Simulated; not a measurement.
# CH₄FGeN: a few dozen steps of dynamics

Aim: follow CH₄FGeN for 50 steps with a Langevin thermostat (1500 K) and see how far bonds stretch and how energy moves between motion and potential.

Method: PBE/6-31G* with D3(BJ) dispersion; program: unnamed code, Gaussian basis.

### 1 The relaxed structure

The structure was relaxed beforehand with PBE0-D4/def2-TZVP.

SMILES `[F][GeH]1[CH2][NH]1`, 8 atoms, charge 0, spin multiplicity 1.

Atoms are counted from 1 here; the program's logs count them from 0.

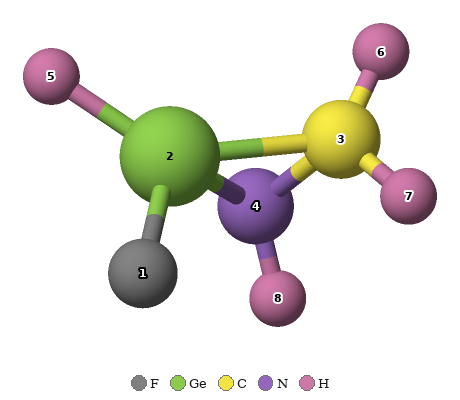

The structure; fluorine grey, germanium green, carbon yellow, nitrogen purple, hydrogen pink; atoms are numbered from 1 in the order of the file.

As a file:

```xyz
8

F    -1.93412    1.10507   -0.27852
Ge   -0.32944    0.60748   -0.72610
C     0.71972   -0.07255    0.70316
N     0.14969   -1.09675   -0.23642
H    -0.05514    1.11959   -2.12736
H     1.80518   -0.03099    0.71948
H     0.27107    0.01444    1.69155
H    -0.53476   -1.70327    0.19829
```

### 2 Dynamics

in.yaml

```yaml
crystal:
  periodic: [false, false, false]
  atoms:
    - {symbol: F, position_ang: [-1.934117, 1.105072, -0.278516]}
    - {symbol: Ge, position_ang: [-0.329440, 0.607479, -0.726095]}
    - {symbol: C, position_ang: [0.719718, -0.072554, 0.703163]}
    - {symbol: N, position_ang: [0.149687, -1.096754, -0.236419]}
    - {symbol: H, position_ang: [-0.055138, 1.119588, -2.127361]}
    - {symbol: H, position_ang: [1.805179, -0.030993, 0.719482]}
    - {symbol: H, position_ang: [0.271070, 0.014436, 1.691551]}
    - {symbol: H, position_ang: [-0.534759, -1.703273, 0.198294]}
basis:
  gaussian: {orbitals: "6-31G*"}
hamiltonian: {xc: {name: PBE}, dispersion: d3bj}
md: {timestep: 0.5 fs, n_steps: 50, ensemble: nvt_langevin, temperature: 1500, initial_velocities: maxwell_boltzmann, friction: 0.01, seed: 958}
```

On the command line:

```console
$ dft run in.yaml --threads 2 --pin off --events-out ev --progress --plain --max-ram 4352MiB
```

The program printed:

```text
Functional definition: PBE
  name "PBE"
  cite "Perdew, Burke & Ernzerhof, Phys. Rev. Lett. 77, 3865 (1996) doi:10.1103/PhysRevLett.77.3865"
  parent pbe
  parameter kappa = 0.804
  parameter beta = 0.06672455060314922
  exchange = pbe_x(kappa = kappa, mu = beta*pi^2/3)
  correlation = pbe_c(beta = beta)
1010 factors; their error is unknown
mean field evaluation 1: about -61793.2579 eV, gradient 7.3e1 eV
mean field evaluation 2: about -61713.8386 eV, gradient 1.7e2 eV
mean field evaluation 4: about -61803.5059 eV, gradient 2.3e1 eV
mean field evaluation 8: about -61804.3631 eV, gradient 1.8e-1 eV
mean field evaluation 16: about -61804.3170 eV, gradient 3.7e-4 eV
mean field -61804.31704515 eV, -2271.2667589387 hartree, gradient 1.4e-5 eV, S^2 0.000000; 0 other end points of the search recorded, 0 dependent functions left out
the calculation of the forces begins
reference -61804.31708240 eV, -2271.2667603075 hartree; 29, 29 occupied and 59, 59 virtual orbitals, 1010 factors
md step     0: t =     0.00 fs  T =  1312.5 K  F+E_penalty+E_count = -61804.45195288 eV  E_kin = 1.357230 eV  (28 SCF iters)
these checks for a lower state are left out or cut short: starts, cluster_reference, orbital_swaps, neighbouring_geometries, increment
1010 factors; their error is unknown
mean field -61804.30190979 eV, -2271.2662027242 hartree, gradient 1.1e-5 eV, S^2 0.000000; 0 other end points of the search recorded, 0 dependent functions left out
the calculation of the forces begins
reference -61804.30194699 eV, -2271.2662040914 hartree; 29, 29 occupied and 59, 59 virtual orbitals, 1010 factors
md step     1: t =     0.50 fs  T =  1287.3 K  F+E_penalty+E_count = -61804.43649380 eV  E_kin = 1.331216 eV  (32 SCF iters, 3 dispersion substeps)
these checks for a lower state are left out or cut short: starts, cluster_reference, orbital_swaps, neighbouring_geometries, increment
1010 factors; their error is unknown
mean field evaluation 32: about -61804.2207 eV, gradient 1.1e-5 eV
mean field -61804.22072227 eV, -2271.2632191379 hartree, gradient 1.1e-5 eV, S^2 0.000000; 0 other end points of the search recorded, 0 dependent functions left out
the calculation of the forces begins
reference -61804.22075948 eV, -2271.2632205053 hartree; 29, 29 occupied and 59, 59 virtual orbitals, 1010 factors
md step     2: t =     1.00 fs  T =  1222.3 K  F+E_penalty+E_count = -61804.35502033 eV  E_kin = 1.263925 eV  (31 SCF iters, 3 dispersion substeps)
[... from here on, the SCF cycles and remarks between the steps are left out ...]
md step     3: t =     1.50 fs  T =  1167.5 K  F+E_penalty+E_count = -61804.22899691 eV  E_kin = 1.207258 eV  (32 SCF iters, 3 dispersion substeps)
md step     4: t =     2.00 fs  T =   997.4 K  F+E_penalty+E_count = -61804.07996123 eV  E_kin = 1.031430 eV  (33 SCF iters, 3 dispersion substeps)
md step     5: t =     2.50 fs  T =   841.9 K  F+E_penalty+E_count = -61803.93159837 eV  E_kin = 0.870593 eV  (32 SCF iters, 3 dispersion substeps)
md step     6: t =     3.00 fs  T =   760.0 K  F+E_penalty+E_count = -61803.79722207 eV  E_kin = 0.785917 eV  (32 SCF iters, 3 dispersion substeps)
md step     7: t =     3.50 fs  T =   675.8 K  F+E_penalty+E_count = -61803.68631541 eV  E_kin = 0.698844 eV  (33 SCF iters, 3 dispersion substeps)
md step     8: t =     4.00 fs  T =   566.2 K  F+E_penalty+E_count = -61803.61272148 eV  E_kin = 0.585496 eV  (33 SCF iters, 3 dispersion substeps)
md step     9: t =     4.50 fs  T =   491.3 K  F+E_penalty+E_count = -61803.57858121 eV  E_kin = 0.508062 eV  (32 SCF iters, 3 dispersion substeps)
md step    10: t =     5.00 fs  T =   485.4 K  F+E_penalty+E_count = -61803.58206626 eV  E_kin = 0.501965 eV  (32 SCF iters, 3 dispersion substeps)
md step    11: t =     5.50 fs  T =   509.1 K  F+E_penalty+E_count = -61803.61716829 eV  E_kin = 0.526448 eV  (32 SCF iters, 3 dispersion substeps)
md step    12: t =     6.00 fs  T =   569.1 K  F+E_penalty+E_count = -61803.67388451 eV  E_kin = 0.588496 eV  (32 SCF iters, 3 dispersion substeps)
md step    13: t =     6.50 fs  T =   632.1 K  F+E_penalty+E_count = -61803.74282749 eV  E_kin = 0.653674 eV  (33 SCF iters, 3 dispersion substeps)
md step    14: t =     7.00 fs  T =   693.4 K  F+E_penalty+E_count = -61803.80966873 eV  E_kin = 0.716983 eV  (33 SCF iters, 3 dispersion substeps)
md step    15: t =     7.50 fs  T =   748.3 K  F+E_penalty+E_count = -61803.86390357 eV  E_kin = 0.773842 eV  (33 SCF iters, 3 dispersion substeps)
md step    16: t =     8.00 fs  T =   789.4 K  F+E_penalty+E_count = -61803.89761219 eV  E_kin = 0.816321 eV  (32 SCF iters, 3 dispersion substeps)
md step    17: t =     8.50 fs  T =   863.7 K  F+E_penalty+E_count = -61803.90658129 eV  E_kin = 0.893168 eV  (29 SCF iters, 3 dispersion substeps)
md step    18: t =     9.00 fs  T =   857.6 K  F+E_penalty+E_count = -61803.89710554 eV  E_kin = 0.886798 eV  (33 SCF iters, 3 dispersion substeps)
md step    19: t =     9.50 fs  T =   839.9 K  F+E_penalty+E_count = -61803.90155697 eV  E_kin = 0.868565 eV  (32 SCF iters, 3 dispersion substeps)
md step    20: t =    10.00 fs  T =   814.8 K  F+E_penalty+E_count = -61803.94171908 eV  E_kin = 0.842603 eV  (31 SCF iters, 3 dispersion substeps)
md step    21: t =    10.50 fs  T =   841.7 K  F+E_penalty+E_count = -61803.99626281 eV  E_kin = 0.870370 eV  (32 SCF iters, 3 dispersion substeps)
md step    22: t =    11.00 fs  T =   811.1 K  F+E_penalty+E_count = -61804.02204786 eV  E_kin = 0.838782 eV  (32 SCF iters, 3 dispersion substeps)
md step    23: t =    11.50 fs  T =   777.1 K  F+E_penalty+E_count = -61804.00816968 eV  E_kin = 0.803546 eV  (33 SCF iters, 3 dispersion substeps)
md step    24: t =    12.00 fs  T =   738.8 K  F+E_penalty+E_count = -61803.96770054 eV  E_kin = 0.763927 eV  (32 SCF iters, 3 dispersion substeps)
md step    25: t =    12.50 fs  T =   638.3 K  F+E_penalty+E_count = -61803.91572168 eV  E_kin = 0.660078 eV  (33 SCF iters, 3 dispersion substeps)
md step    26: t =    13.00 fs  T =   591.6 K  F+E_penalty+E_count = -61803.86382194 eV  E_kin = 0.611754 eV  (33 SCF iters, 3 dispersion substeps)
md step    27: t =    13.50 fs  T =   617.9 K  F+E_penalty+E_count = -61803.82921063 eV  E_kin = 0.638925 eV  (33 SCF iters, 3 dispersion substeps)
md step    28: t =    14.00 fs  T =   561.0 K  F+E_penalty+E_count = -61803.82140353 eV  E_kin = 0.580161 eV  (32 SCF iters, 3 dispersion substeps)
md step    29: t =    14.50 fs  T =   551.7 K  F+E_penalty+E_count = -61803.83931869 eV  E_kin = 0.570504 eV  (32 SCF iters, 3 dispersion substeps)
md step    30: t =    15.00 fs  T =   586.5 K  F+E_penalty+E_count = -61803.88524731 eV  E_kin = 0.606463 eV  (32 SCF iters, 3 dispersion substeps)
md step    31: t =    15.50 fs  T =   632.3 K  F+E_penalty+E_count = -61803.94449831 eV  E_kin = 0.653812 eV  (32 SCF iters, 3 dispersion substeps)
md step    32: t =    16.00 fs  T =   717.7 K  F+E_penalty+E_count = -61803.99599842 eV  E_kin = 0.742202 eV  (32 SCF iters, 3 dispersion substeps)
md step    33: t =    16.50 fs  T =   796.8 K  F+E_penalty+E_count = -61804.04033461 eV  E_kin = 0.823978 eV  (32 SCF iters)
md step    34: t =    17.00 fs  T =   800.9 K  F+E_penalty+E_count = -61804.07516680 eV  E_kin = 0.828171 eV  (32 SCF iters)
md step    35: t =    17.50 fs  T =   835.9 K  F+E_penalty+E_count = -61804.09084396 eV  E_kin = 0.864424 eV  (50 SCF iters)
md step    36: t =    18.00 fs  T =   895.3 K  F+E_penalty+E_count = -61804.08324712 eV  E_kin = 0.925835 eV  (32 SCF iters)
md step    37: t =    18.50 fs  T =   837.7 K  F+E_penalty+E_count = -61804.05124418 eV  E_kin = 0.866296 eV  (32 SCF iters)
md step    38: t =    19.00 fs  T =   856.2 K  F+E_penalty+E_count = -61804.00023503 eV  E_kin = 0.885374 eV  (32 SCF iters)
md step    39: t =    19.50 fs  T =   845.8 K  F+E_penalty+E_count = -61803.93982478 eV  E_kin = 0.874602 eV  (32 SCF iters)
md step    40: t =    20.00 fs  T =   807.0 K  F+E_penalty+E_count = -61803.89003957 eV  E_kin = 0.834544 eV  (32 SCF iters)
md step    41: t =    20.50 fs  T =   856.3 K  F+E_penalty+E_count = -61803.86027327 eV  E_kin = 0.885449 eV  (32 SCF iters)
md step    42: t =    21.00 fs  T =   857.1 K  F+E_penalty+E_count = -61803.84478213 eV  E_kin = 0.886321 eV  (32 SCF iters)
md step    43: t =    21.50 fs  T =   785.2 K  F+E_penalty+E_count = -61803.83340263 eV  E_kin = 0.812003 eV  (32 SCF iters)
md step    44: t =    22.00 fs  T =   744.9 K  F+E_penalty+E_count = -61803.81151708 eV  E_kin = 0.770304 eV  (32 SCF iters)
md step    45: t =    22.50 fs  T =   820.1 K  F+E_penalty+E_count = -61803.77347693 eV  E_kin = 0.848032 eV  (32 SCF iters)
md step    46: t =    23.00 fs  T =   742.3 K  F+E_penalty+E_count = -61803.72049881 eV  E_kin = 0.767593 eV  (32 SCF iters)
md step    47: t =    23.50 fs  T =   686.4 K  F+E_penalty+E_count = -61803.65912150 eV  E_kin = 0.709816 eV  (32 SCF iters)
md step    48: t =    24.00 fs  T =   606.2 K  F+E_penalty+E_count = -61803.61352668 eV  E_kin = 0.626864 eV  (33 SCF iters)
md step    49: t =    24.50 fs  T =   672.4 K  F+E_penalty+E_count = -61803.59887516 eV  E_kin = 0.695358 eV  (32 SCF iters)
these checks for a lower state are left out or cut short: starts, cluster_reference, orbital_swaps, neighbouring_geometries, increment
1010 factors; their error is unknown
mean field -61803.47913439 eV, -2271.2359662861 hartree, gradient 1.3e-5 eV, S^2 0.000000; 0 other end points of the search recorded, 0 dependent functions left out
the calculation of the forces begins
reference -61803.47916986 eV, -2271.2359675894 hartree; 29, 29 occupied and 59, 59 virtual orbitals, 1010 factors
1010 factors; their error is unknown
mean field evaluation 416: about -61803.5292 eV, gradient 2.8e-1 eV
mean field -61803.47913439 eV, -2271.2359662861 hartree, gradient 1.1e-5 eV, S^2 0.000000; 1 other end points of the search recorded, 0 dependent functions left out
the calculation of the forces begins
reference -61803.47916986 eV, -2271.2359675894 hartree; 29, 29 occupied and 59, 59 virtual orbitals, 1010 factors
md step    50: t =    25.00 fs  T =   667.7 K  F+E_penalty+E_count = -61803.61023783 eV  E_kin = 0.690473 eV  (51 SCF iters)
Total energy: -61803.61027329 eV, -2271.2407855519 hartree
Atom 0 at    -2.046291     1.107308    -0.297403 Å, force     0.486190    -0.530558    -0.154237 eV/Å
Atom 1 at    -0.393045     0.597148    -0.762335 Å, force     0.390934    -0.480088    -1.086359 eV/Å
Atom 2 at     0.687448    -0.101617     0.797641 Å, force    -0.888570     0.879401     2.213854 eV/Å
Atom 3 at     0.429938    -1.092939    -0.148457 Å, force    -2.428075    -2.884448    -0.815327 eV/Å
Atom 4 at    -0.390619     0.439243    -2.493663 Å, force     0.066269     0.298966     2.051669 eV/Å
Atom 5 at     1.714889     0.060414     0.966571 Å, force     1.868960     1.056504    -0.202208 eV/Å
Atom 6 at     0.231783    -0.061939     1.859688 Å, force    -0.265353    -0.059659    -1.301905 eV/Å
Atom 7 at    -0.095270    -1.972583     0.226591 Å, force     0.769645     1.719881    -0.705487 eV/Å
Dipole moment:     0.186067    -0.145303     0.125797 e Å
```

Run time: 83 s. Hardware: 2 threads of Intel Xeon Platinum 8259CL at 2.50GHz, shared host.

### 3 Frames and traces

Every 4 steps, with energies from the start:

```tsv
time (fs)	T (K)	potential (meV)	Ge2–H5 (Å)
0.0	1312	0.0	1.517
2.0	997	372.0	1.706
4.0	566	839.2	1.819
6.0	569	778.1	1.822
8.0	789	554.3	1.719
10.0	815	510.2	1.559
12.0	739	484.3	1.426
14.0	561	630.5	1.397
16.0	718	456.0	1.487
18.0	895	368.7	1.616
20.0	807	561.9	1.732
22.0	745	640.4	1.791
24.0	606	838.4	1.777
```

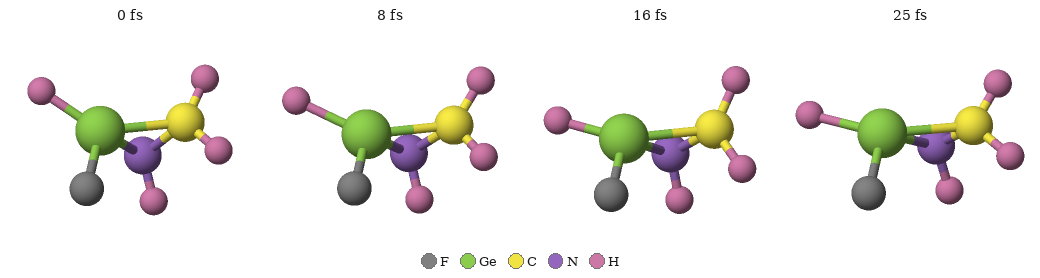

Four frames; sticks are those of the first frame.

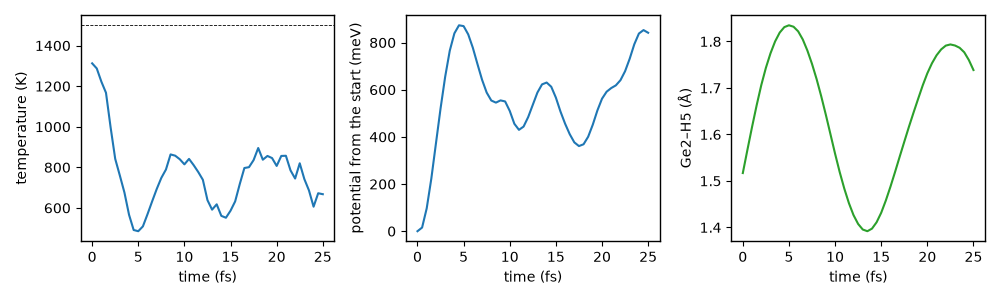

Temperature (the set value dashed), potential energy and the bond that swings most.

Positions (Å) and forces (eV/Å) at 25.0 fs:

```xyz
8

F    -2.046    1.107   -0.297    0.486   -0.531   -0.154
Ge   -0.393    0.597   -0.762    0.391   -0.480   -1.086
C     0.687   -0.102    0.798   -0.889    0.879    2.214
N     0.430   -1.093   -0.148   -2.428   -2.884   -0.815
H    -0.391    0.439   -2.494    0.066    0.299    2.052
H     1.715    0.060    0.967    1.869    1.057   -0.202
H     0.232   -0.062    1.860   -0.265   -0.060   -1.302
H    -0.095   -1.973    0.227    0.770    1.720   -0.705
```

### 4 Summary of results

```
                         quantity                          value
                           length             50 steps of 0.5 fs
temperature, first and last frame                    1312, 668 K
         temperature, second half  mean 731 K, from 552 to 895 K
           swing of the potential                        873 meV
                  range of Ge2–H5               1.392 to 1.835 Å
```

The temperature starts at 1312 K and ranges from 485 to 1312 K; in so small a system it swings widely. The first value differs from the one set because the log counts other degrees of freedom than the draw of velocities did. Ge2–H5 swings most, by 0.44 Å; no bond breaks. A run of 25 fs gives no averages.
